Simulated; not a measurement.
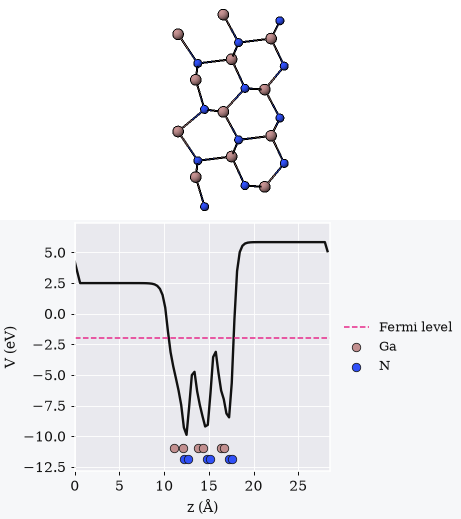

Plane-averaged electrostatic potential energy of an electron across the slab; circles at the bottom mark the heights of the atoms. The structure is drawn too.

This input was run:

```
crystal:
  lattice:
    - [3.2184289305, 0.0, 0.0]
    - [-1.6092144652, 5.9378516464, 0.0]
    - [0.0, 0.0, 28.5746486421]
  atoms:
    - { symbol: Ga, position: [0.222121321, 0.2167421807, 0.2519388807] }
    - { symbol: Ga, position: [0.9669291508, 0.6851736616, 0.2897114782] }
    - { symbol: "N", position: [0.3830324609, 0.5171635001, 0.2939914116] }
    - { symbol: "N", position: [1.1195462672, 0.9897868154, 0.3084626587] }
    - { symbol: Ga, position: [0.6318676084, 0.0148235735, 0.3486087333] }
    - { symbol: Ga, position: [0.3615920564, 0.4737576448, 0.3662597698] }
    - { symbol: "N", position: [0.7760779521, 0.3027190125, 0.3811937071] }
    - { symbol: "N", position: [0.5113501856, 0.7730218837, 0.3948822114] }
    - { symbol: Ga, position: [1.0170191989, 0.7855962808, 0.437113072] }
    - { symbol: Ga, position: [0.7551880093, 0.2609652588, 0.4506037238] }
    - { symbol: "N", position: [0.1640724317, 0.0782191965, 0.4694173349] }
    - { symbol: "N", position: [0.8989612723, 0.5449174866, 0.4786633796] }
basis:
  ecutwfc: 420
kpoints:
  mp_grid: { grid: [9, 5, 1] }
hamiltonian:
  xc: pbe
scf:
  occupations: { method: gaussian, width: 0.05 }
output:
  forces: true
  stress: true
  eigenvalues: true
  write_density: true
  write_potential: true
  elf: true
  volumetric_format: npy
efield:
  axis: 3
  dipole_correction: true
  ramp_width: 0.04
```

Run as:
```bash
dft run input.yaml --threads 4 --pin off --max-ram 10240MiB --backend cpu --events-out ev --progress --plain --runs-dir out
```

Read off the work function of each face.

Answer. The work function is 7.84 eV at the right face and 4.50 eV at the left.

How thick are slab and vacuum?

Answer. The outermost atoms are 6.5 Å apart, which leaves 22.1 Å of vacuum in a cell 28.6 Å high.

Do the two faces differ, and what does that say about the slab's dipole?

Answer. The vacuum level is 3.34 eV higher at the right than at the left, so the slab carries a dipole along its normal; the ramp in the vacuum, at or near the edge of the plot, is the dipole correction that keeps each side flat.

The atoms aren't at rest in this cell (largest force 2.5 eV/Å), so the relaxed material can differ.

Timing: the PBE single point behind this (12 atoms in its input) took 74 s of wall time on 4 threads of Intel Xeon at 2.5 GHz (Skylake/Cascade Lake), with a peak memory of 1.4 GiB. The host was shared, so the time is rough. The program was a development build.
